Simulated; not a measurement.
**An interface of CdS on ZnO**

Aim: for ZnO, strain CdS to the base's plane, then build the interface, and read its line-up and energy.

Method: DFT LDA, scalar-relativistic, plane waves, PAW.

4 further runs of the same task are left out: 2 that didn't finish, 2 set aside as unsound or not needed. Runs told in other sessions of the task aren't counted.

## (1) The structure to begin with

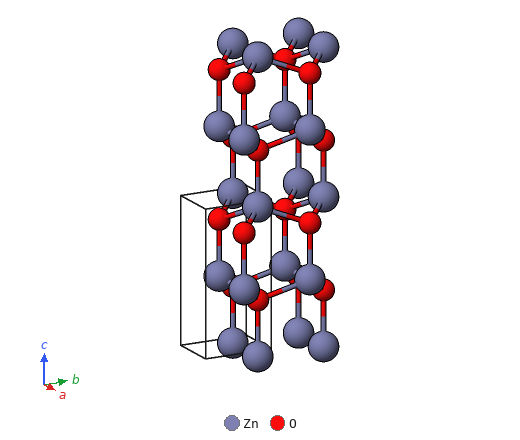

Start, viewed slightly off an axis; zinc blue, oxygen red. 2×2×2 cells are drawn. Atoms on the faces are drawn again on the opposite ones.

Structure file:

```
Zn O
1.0
     3.18714    0.00000    0.00000
    -1.59357    2.76015    0.00000
     0.00000    0.00000    5.15226
Zn O
2 2
Cartesian
  1.5936 0.9200 2.5810
  0.0000 1.8401 0.0049
  1.5936 0.9200 4.5307
  0.0000 1.8401 1.9545
```

It goes back to an entry of the Materials Project.

This cell was relaxed beforehand with the same method: volume 11.33 Å³/atom, gap on the mesh 0.80 eV.

## (2) The bulk's band edges

File input.yaml:

```yaml
crystal:
  lattice:
    - [3.1871439698, 0.0, 0.0]
    - [-1.5935719849, 2.7601476433, 0.0]
    - [0.0, 0.0, 5.1522601983]
  atoms:
    - { symbol: Zn, position: [0.6666666667, 0.3333333333, 0.5009539726] }
    - { symbol: Zn, position: [0.3333333333, 0.6666666667, 0.0009539726] }
    - { symbol: O, position: [0.6666666667, 0.3333333333, 0.8793560274] }
    - { symbol: O, position: [0.3333333333, 0.6666666667, 0.3793560274] }
basis:
  ecutwfc: 420
kpoints:
  mp_grid: { grid: [12, 12, 6] }
  band_path: { path: [VBM, CBM], npoints: 2 }
hamiltonian:
  xc: lda
scf:
  occupations: { method: gaussian, width: 0.02 }
output:
  forces: true
  stress: true
  eigenvalues: true
```

Command:

```console
> dft run input.yaml --threads 8 --pin off --max-ram 28672MiB --backend cpu --events-out ev --progress --plain --runs-dir out
```

Standard output (excerpt; [...] marks lines left out):

```text
[...]
SCF converged after 7 iterations
Free energy (F): -7603.939933 eV
[...]
E sigma→0 (E₀):  -7603.939933 eV
Fermi energy:    7.935395 eV
[...]
--- Forces (eV/Å), atoms counted from 1 ---
  atom   1  Zn     0.00000000     0.00000000    -0.00135612
  atom   2  Zn    -0.00000000    -0.00000000    -0.00135612
  atom   3  O      0.00000000    -0.00000000     0.00132056
  atom   4  O     -0.00000000     0.00000000     0.00132056
[...]
--- Stress (GPa, compression-positive) ---
       -0.024976       0.000000       0.000000
       -0.000000      -0.024976      -0.000000
        0.000000       0.000000       0.013959
  P = ⅓ Tr σ = -0.0120 GPa (-0.120 kbar)
--- Band table (eV; the first three rows and the last of 76) ---
  k-point 0: bands = ["-10.6884", "-9.8440", "1.4274", "1.5076", "1.5076", "1.5460", "1.7171", "1.7171", "2.8182", "2.8182", "3.0543", "3.0543", "3.3573", "6.6757", "6.6757", "7.4294", "7.5348", "7.5348", "8.3357", "12.8265", "15.7296", "20.5245"]
[...]
```

It took 2.5 s on 8 threads of Intel Xeon Platinum 8259CL at 2.50GHz (Skylake/Cascade Lake), shared host; peak memory 0.52 GiB.

## (3) Changed: occupations.method tetrahedron_uncorrected, mixing.algorithm msr1, mixing.beta 0.7, width left out

Changes to input.yaml since step 2:

```diff
@@ -14,3 +14,2 @@
   mp_grid: { grid: [12, 12, 6] }
-  band_path: { path: [VBM, CBM], npoints: 2 }
 hamiltonian:
@@ -18,6 +17,7 @@
 scf:
-  occupations: { method: gaussian, width: 0.02 }
+  occupations: { method: tetrahedron_uncorrected }
+  mixing: { algorithm: msr1, beta: 0.7 }
 output:
   forces: true
+  eigenvalues: true
   stress: true
-  eigenvalues: true
```

Command:

```console
> dft run input.yaml --threads 8 --pin off --max-ram 28672MiB --backend cpu --events-out ev --progress --plain --runs-dir out
```

Standard output (excerpt; [...] marks lines left out):

```text
Warning: RAYON_NUM_THREADS=8 ignored (pool sized by the plan → 8); use --threads N
[...]
Pseudopotentials: kind: paw
Pseudopotential: Zn, paw, valence charge 12, recommended cutoff 420 eV (normal), Zn.paw
Pseudopotential: O, paw, valence charge 6, recommended cutoff 420 eV (normal), O.paw
Functional definition: SPW92
[...]
Crystal: 4 atoms, lattice volume = 45.324 Å³
Basis set: ecut = 420 eV, 881 PW (Γ)
[...]
--- Stress (GPa, compression-positive) ---
       -0.024968       0.000000       0.000000
        0.000000      -0.024968       0.000000
        0.000000       0.000000       0.013966
  P = ⅓ Tr σ = -0.0120 GPa (-0.120 kbar)
--- Band table (eV; the first three rows and the last of 76) ---
  k-point 0: bands = ["-10.6884", "-9.8440", "1.4274", "1.5076", "1.5076", "1.5460", "1.7171", "1.7171", "2.8182", "2.8182", "3.0543", "3.0543", "3.3574", "6.6757", "6.6757", "7.4294", "7.5348", "7.5348", "8.3357", "12.8265", "15.7296", "20.5245"]
[...]
```

It took 1.5 s on 8 threads of Intel Xeon Platinum 8259CL at 2.50GHz (Skylake/Cascade Lake), shared host; peak memory 0.5 GiB.

| run | ending | energy change | pressure (GPa) | gap (eV) | force (eV/Å) | cycles | time |
| --- | --- | --- | --- | --- | --- | --- | --- |
| step 2 | converged | 0 | 0.0 | 0.80 | 0.00 | 7 | 2.5 s |
| variant | converged | 0.0 meV/atom (σ→0) | 0.0 | 0.80 | 0.00 | 7 | 1.5 s |

The changed input (smearing and mixing) leaves the energy the same to the digits printed.

This run fixes the bulk's energy and where its band edges lie against its mean electrostatic potential. Its energy with the smearing taken to zero: -1900.9850 eV/atom.

(Part 1 of 3 ends here.)
